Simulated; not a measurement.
# K2MoO4 (C2/m): V_K (site 2), q = 0, part 2 of 2

Aim: the structure, spin and electronic states of V_K (site 2) in K2MoO4 (C2/m) with charge 0. The model is a cell of 56 host atoms with 1 K taken out.

Plane-wave PAW DFT, PBEsol; relaxation and single points of a defect supercell.

So far: Set-up; Geometry, PBEsol.

**2. Geometry, PBEsol (continued)**

Level of this step: plane-wave PAW DFT, PBEsol; relaxation of all atoms of a defect supercell.

Relaxation path:

```
step  energy less that of the first step (eV)  largest force component (eV/Å)
   1                                   0.0000                          3.8122
   2                                  -1.3775                          0.8599
   3                                  -1.5776                          0.4681
   4                                  -1.6323                          0.0868
   5                                  -1.6399                          0.1027
   6                                  -1.6422                          0.0429
   7                                  -1.6427                          0.0335
   8                                  -1.6432                          0.0326
   9                                  -1.6435                          0.0048
  10                                  -1.6435                          0.0048
```

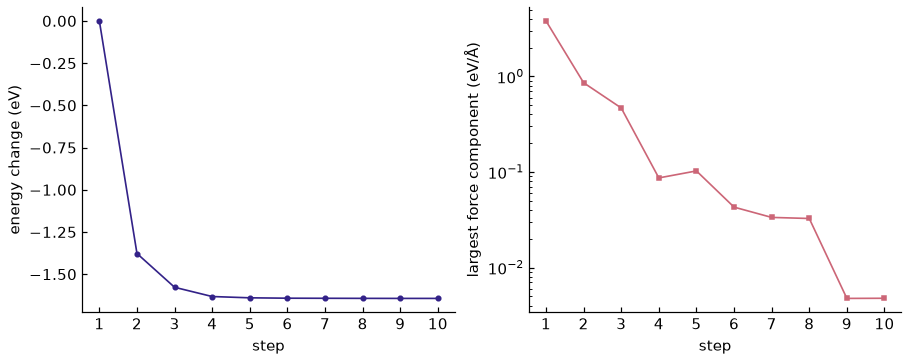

Energy and largest force along the relaxation.

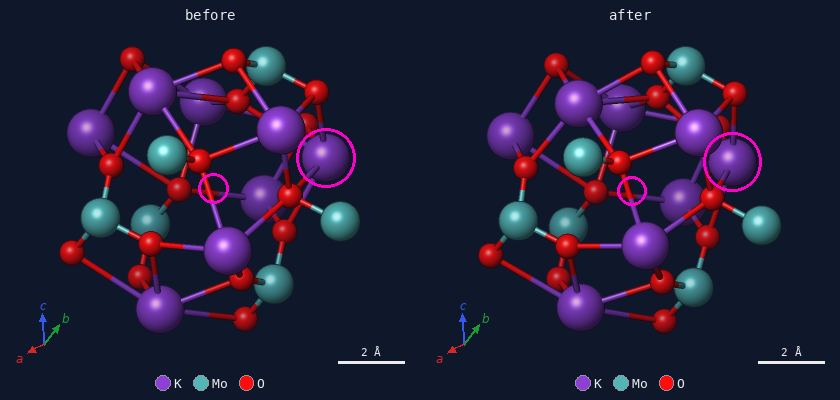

Before and after: the atoms that start within 5 Å of the centre. K14, which moves most, is ringed if it is among them. A ring with no atom in it marks the empty centre.

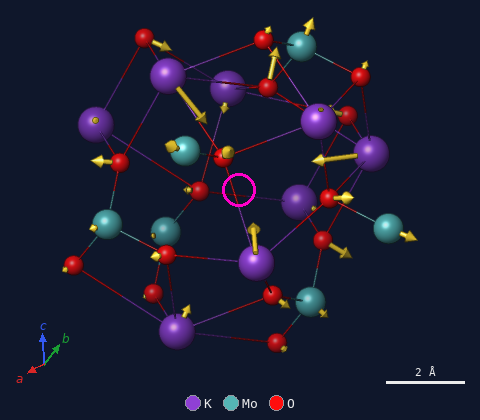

Displacements in the relaxation from the typed sites near the centre, exaggerated, the mean shift taken out; the longest in the cell stands for 0.35 Å. A ring marks the centre wherever it is empty.

The atoms that moved most (Å, from the sites as typed, ahead of the random displacement, the mean shift of all atoms taken out):

```
atom      dx      dy      dz  length
 K14  -0.155   0.317   0.031   0.355
 K13  -0.166  -0.307   0.038   0.351
  K4   0.168  -0.002  -0.289   0.334
 O54   0.003   0.296   0.072   0.305
 O53   0.020  -0.266   0.052   0.272
 O51   0.230   0.014  -0.089   0.247
 O28   0.078   0.064   0.214   0.237
 O32   0.073  -0.060   0.191   0.213
```

The largest force component ends at 0.0048 eV/Å, within the tolerance of 0.02 eV/Å. The energy fell by 1.64 eV, counted from the randomly displaced start.

Neighbours of the ideal centre at the end:

```
atom  distance (Å)
 O52         2.730
 O36         2.956
 O32         2.959
 O24         2.961
 O28         2.984
 O51         3.081
  K4         3.092
 K14         3.331
 K13         3.340
 O45         3.356
 O46         3.377
```

**3. Single point on the relaxed structure**

Defect states can disperse in a cell of this size, so the energy is taken again at a 2×2×2 shifted mesh, on the relaxed structure. This run also reports how far each state near the gap is spread, and the spin density at the nuclei.

The sampling is now a 2×2×2 shifted mesh.

q0_M1.point/input.yaml

```yaml
crystal:
  checkpoint: "../q0_M1.relax.run"
  host: checkpoint
basis:
  ecutwfc: 420
  xc_grid: 2
hamiltonian:
  xc: pbesol
kpoints:
  mp_grid: { grid: [2, 2, 2], shift: [0.5, 0.5, 0.5] }
magnetization:
  spin_polarized: true
  initial_magnetization: 1
  spin_locking: { lock_magnetization: hard }
scf:
  occupations: { method: fermi_dirac, width: 0.01 }
  max_iter: 60
output:
  forces: true
  eigenvalues: true
  charged_corrections:
    epsilon: [2.71, 2.75, 2.72]
    static_epsilon: [[6.43, 0.0, -0.24], [0.0, 13.84, 0.0], [-0.24, 0.0, 5.46]]
    defect_position: [0.137616, 0.627231, 0.362384]
  eigenstates: { localisation: true }
  populations: true
  efg: {}
checkpoint:
  read: "../q0_M1.relax.run"
  write: "../q0_M1.point.run"
  compress: false
  write_wavefunctions: false
  write_every: 100000
```

Launch:

```sh
$ dft run input.yaml --threads 4 --pin off --max-ram 7536MiB --backend cpu --events-out ev --progress --plain --runs-dir out
```

Numbers of over 12 decimals in the logs are rounded to 6 here.

Output:

```text
[...]
crystal.checkpoint: the structure is that of <dir>, a `relax` run, at its step 10: its result, under pbesol at a charge of 0 e; 55 atoms read, 0 with a starting moment; crystal.structure_sha256 for this input is
Mo: output.efg is read without spin–orbit coupling, which moves field gradients at and beside such atoms by some per cent and up to a factor of two; PAW files take it under magnetization.noncollinear and magnetization.spin_orbit
[...]
Crystal: 55 atoms, lattice volume = 1005.578 Å³
Basis set: ecut = 420 eV, 19613 PW (Γ), exchange–correlation on 144×160×192 points (8 copies of the dense FFT grid, shifted against one another)
Bands: 275, of which v1, the nominal top of the filled ones, is band 220 counted from 1 (219 counted from 0)
Symmetry: 1 space group operations
[...]
k-points: 4 of 8 (time reversal used)
[...]
Starting moments: Σ|m| = 1 μB on 55 of 55 sites; this step starts from the density that it was given
[...]
SCF iter  16: F=-79900.118879 eV  HF=-79900.118879 eV  |F-HF|=8.15e-10  |Δ(HF+E_count)|=   1.11e-9  Δρ=2.13e-7 (↑1.46e-7 ↓2.13e-7)  dr2=8.70e-10  dr2_m=1.42e-10  M=1.000 μB ∫|m|=1.250 μB  ethr=1.25e-12  ⟨swp⟩=2.0  Hψ=2750  notcnv=0
SCF 1 converged in 16 iterations: F = -79900.118879 eV  dr2 = 8.70e-10
[...]
SCF converged after 16 iterations
Stability checked in part: among states of this total moment the steps that led to this state did not find it unstable. No probe was made; neither looks for a lower state of another moment (fixed_total_moment; see scf.lower_state_search)
Magnetization: 1.0000 μB (220.0000 up, 219.0000 down)
Absolute magnetization: 1.2497 μB (∫|ρ↑−ρ↓|, with the PAW one-centre terms)
[...]
Per-site moments (μB) at R_I (Å): [(-0.000190451, 1.086312), (-0.000127583, 1.086614), (-0.000237783, 1.102182), [... 52 left out ...]
Free energy (F): -79900.118879 eV
[...]
Internal energy: -79900.112428 eV  (E = F + TS)
E sigma→0 (E₀):  -79900.115654 eV
Entropy (-TS):   -0.006451 eV (-0.117 meV/atom)
Fermi energy:    3.110364 (↑ 5.349398, ↓ 3.109178) eV
[...]
--- Forces (eV/Å), atoms counted from 1 ---
  atom   1  K     -0.00705263    -0.00142284     0.00417680
  atom   2  K     -0.00290634     0.00276733    -0.00483850
  [... 1 atom left out ...]
  atom   4  K      0.00213387    -0.00599613     0.00759220
  [... 8 atoms left out ...]
  atom  13  K      0.00996688    -0.00637133     0.00133946
  atom  14  K     -0.00197434     0.00137240    -0.00162870
  [... 9 atoms left out ...]
  atom  24  O      0.00020582    -0.05739644     0.03972670
  [... 3 atoms left out ...]
  atom  28  O     -0.00901069     0.00605526    -0.00626770
  [... 3 atoms left out ...]
  atom  32  O      0.00045835     0.04154060    -0.03096763
  [... 3 atoms left out ...]
  atom  36  O      0.00516752    -0.00965501    -0.00466573
  [... 8 atoms left out ...]
  atom  45  O     -0.00016304    -0.00537142     0.00179489
  [... 5 atoms left out ...]
  atom  51  O      0.00039594    -0.00715181     0.00189629
  atom  52  O      0.01548657     0.00105176     0.01849003
  [... 3 atoms left out ...]
  max |Σ_I F_I| component: 2.36e-5 eV/Å
--- PAW observables at the nuclei: V_zz in 10²¹ V/m², potentials from the cell's mean, atoms counted from 1 ---
  [... 6 lines on atoms farther from the defect left out ...]
  atom   4  K  V_zz =    -1.171461   η = 0.2212   by run symmetry: allowed
            electrostatic potential = -2065.233455 V   contact ρ = 34665.139994 e/Å³   contact ρ_s (e/Å³): all electrons -0.006362, valence -0.006222
  [... 16 lines on atoms farther from the defect left out ...]
  atom  13  K  V_zz =    +1.905038   η = 0.5566   by run symmetry: allowed
[...]
atom  14  K  V_zz =    +1.920011   η = 0.5571   by run symmetry: allowed
[...]
atom  24  O  V_zz =    +0.734644   η = 0.5074   by run symmetry: allowed
[...]
atom  28  O  V_zz =    +0.610500   η = 0.6309   by run symmetry: allowed
[...]
atom  32  O  V_zz =    +0.563214   η = 0.5453   by run symmetry: allowed
[...]
atom  36  O  V_zz =    +0.743667   η = 0.3594   by run symmetry: allowed
[...]
atom  45  O  V_zz =    -1.211652   η = 0.8210   by run symmetry: allowed
[...]
atom  51  O  V_zz =    -1.373005   η = 0.9809   by run symmetry: allowed
[...]
atom  52  O  V_zz =    +1.670460   η = 0.8977   by run symmetry: allowed
[...]
--- Band table (eV; the first three rows and the last of 8) ---
[...]
[... further k-points left out ...]
--- Löwdin populations: 55 sites ---
  site symbol       q [e]    m [muB]
     0      K      8.1929    -0.0006
     1      K      8.1920    -0.0006
  [... 1 atom left out ...]
     3      K      8.1868    -0.0005
  [... 8 atoms left out ...]
    12      K      8.1809    -0.0007
    13      K      8.1805    -0.0005
  [... 9 atoms left out ...]
    23      O      6.6759     0.0232
  [... 3 atoms left out ...]
    27      O      6.6766     0.0206
  [... 3 atoms left out ...]
    31      O      6.6745     0.0215
  [... 3 atoms left out ...]
    35      O      6.6745     0.0283
  [... 8 atoms left out ...]
    44      O      6.6908     0.0483
  [... 5 atoms left out ...]
    50      O      6.6456     0.0545
    51      O      6.6241     0.0648
  [... 3 atoms left out ...]
  spilling = 0.005873 (of n_electrons = 439.000000)
```

The job ended after 4 min (4 threads of Arm Neoverse V1, shared host; peak memory 5.5 GiB; 16 min of CPU time).

Reading the cycles: dr2 is the Hartree energy of the density residual (eV), the measure of convergence; HF is the Harris–Foulkes estimate of the energy, which meets the free energy F at convergence.

Under PBEsol at a 2×2×2 shifted mesh the largest force component on this structure is 0.13 eV/Å, so it isn't at rest in these settings.

From eigenstates.tsv, first k-point; energies on the run's zero. The participation number counts the atoms that a state is spread over, of 55; bands count from 0.

```
spin  band  energy (eV)  occupation  participation  largest share on  share
down   213        2.963        1.00           22.8               O24   0.09
down   214        2.971        1.00           27.4               O36   0.07
down   215        3.010        1.00           28.6               O54   0.06
down   216        3.017        1.00           24.4               O36   0.08
down   217        3.057        0.99           25.2               O45   0.10
down   218        3.085        0.92           25.3               O48   0.08
down   219        3.121        0.24           25.8               O52   0.06
down   220        7.625        0.00           17.1              Mo23   0.17
down   221        7.759        0.00           12.8              Mo23   0.22
down   222        7.772        0.00           12.7              Mo23   0.20
down   223        7.783        0.00           17.7              Mo16   0.12
  up   214        2.905        1.00           24.5               O45   0.08
  up   215        2.930        1.00           28.4               O38   0.06
  up   216        2.957        1.00           25.7               O46   0.07
  up   217        2.973        1.00           26.9               O31   0.06
  up   218        2.996        1.00           27.7               O28   0.08
  up   219        3.017        1.00           27.1               O36   0.07
  up   220        7.622        0.00           17.0              Mo23   0.16
  up   221        7.743        0.00           14.8              Mo23   0.19
  up   222        7.760        0.00           13.5              Mo19   0.17
  up   223        7.774        0.00           19.2              Mo16   0.11
  up   224        7.789        0.00           18.5              Mo23   0.13
```

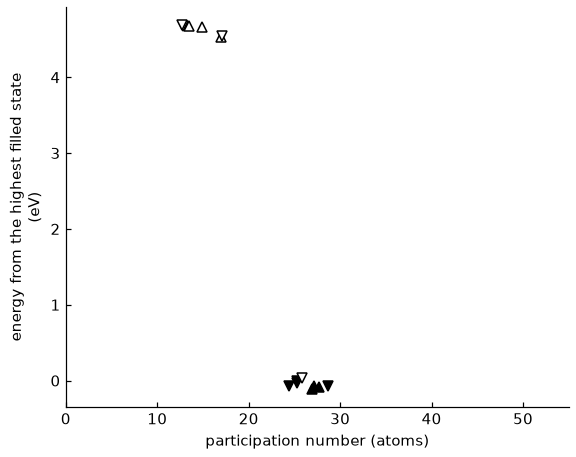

States next to the filling edge at the first k-point: energy against spread. Filled marks are occupied, open marks empty; triangles up and down are the spins.

Löwdin populations of the atoms near the centre, and their excess over far atoms of the same element, which can also hold differences between inequivalent host sites (the log counts sites from 0):

```
atom  distance from the centre (Å)  electrons  excess
 O52                          2.73      6.624  -0.066
 O36                          2.96      6.675  -0.015
 O32                          2.96      6.675  -0.015
 O24                          2.96      6.676  -0.014
 O28                          2.98      6.677  -0.013
 O51                          3.08      6.646  -0.044
  K4                          3.09      8.187  -0.004
 K14                          3.33      8.180  -0.010
```

The largest moments in the atoms' spheres: O33 0.05, O48 0.05, O52 0.05, O37 0.04, O51 0.04, O39 0.04 μB.

Isotropic hyperfine couplings from the contact spin densities (Fermi contact term with core polarisation, no dipolar part), the largest:

```
atom  isotope  distance from the centre (Å)  contact spin density (e/Å³)  A (MHz)
Mo20     95Mo                          4.24                       -0.103      4.5
Mo19     95Mo                          4.22                      -0.0829      3.6
Mo16     95Mo                          6.79                      -0.0821      3.6
Mo17     95Mo                          3.73                      -0.0713      3.1
Mo18     95Mo                          3.74                      -0.0701      3.0
Mo21     95Mo                          4.54                      -0.0640      2.8
Mo22     95Mo                          4.56                      -0.0580      2.5
Mo23     95Mo                          6.19                      -0.0474      2.1
 O33      17O                          5.34                       0.0150     -1.4
 O48      17O                          5.64                       0.0145     -1.3
```

**4. Summary of results**

| Quantity | Value |
| --- | --- |
| charge | 0 |
| total moment | 1.00 μB, locked in the input |
| energy gained in the first finished relaxation of this state as set up | 1.64 eV, from the randomly displaced start |
| largest displacement from the ideal sites | 0.35 Å |
| atoms nearest to the centre | O 2.73, O 2.96, O 2.96, O 2.96, O 2.98, O 3.08, K 3.09 Å |
| states at the filling edge | filled in part |
| largest moment in an atom's sphere | 0.05 μB on O33; 2 others come within a tenth of that |

What this shows: At charge 0 the cell relaxes by 1.64 eV from its start (a figure that depends in part on that start) in its first finished relaxation; after the last one (PBEsol) atoms stand up to 0.35 Å from the ideal sites. place-levels (PBEsol) holds charge 0 at 1 μB, and puts (+1/0) at 0.00 eV (with band filling) and (0/−1) at 0.08 eV above the valence top, with a gap of 4.33 eV. The energy fell by 1.643 eV from the randomly displaced start; against the sites as typed, K14 ends farthest off, by 0.35 Å, once the mean shift is taken out. Under PBEsol at a 2×2×2 shifted mesh, some levels at the filling edge are filled in part, under a smearing of 0.01 eV. Under PBEsol the spin or a carrier reads as spread out; as far as it is, those hyperfine couplings shrink as the cell grows and aren't those of a centre alone. What this leaves open: PBEsol makes the gap too small and tends to spread out bound carriers; force components of up to 0.13 eV/Å remain in a run at the final settings.

[Logs are printed without paths, hosts, clocks, repeated set-up lines and the standing remarks that a program may print on its own settings, such as how far it seeks lower states.]

[Hosts, paths, dates, database ids (printed as entryN), source tags and the programs' standing remarks are cut or masked in the printed files.]

[A defect's name tells the site on which it was built; relaxed atoms can leave that site.]

[For some hosts the program warned that the k-mesh of the response run may be too coarse for force constants and the static dielectric constant; such warnings are not shown here.]
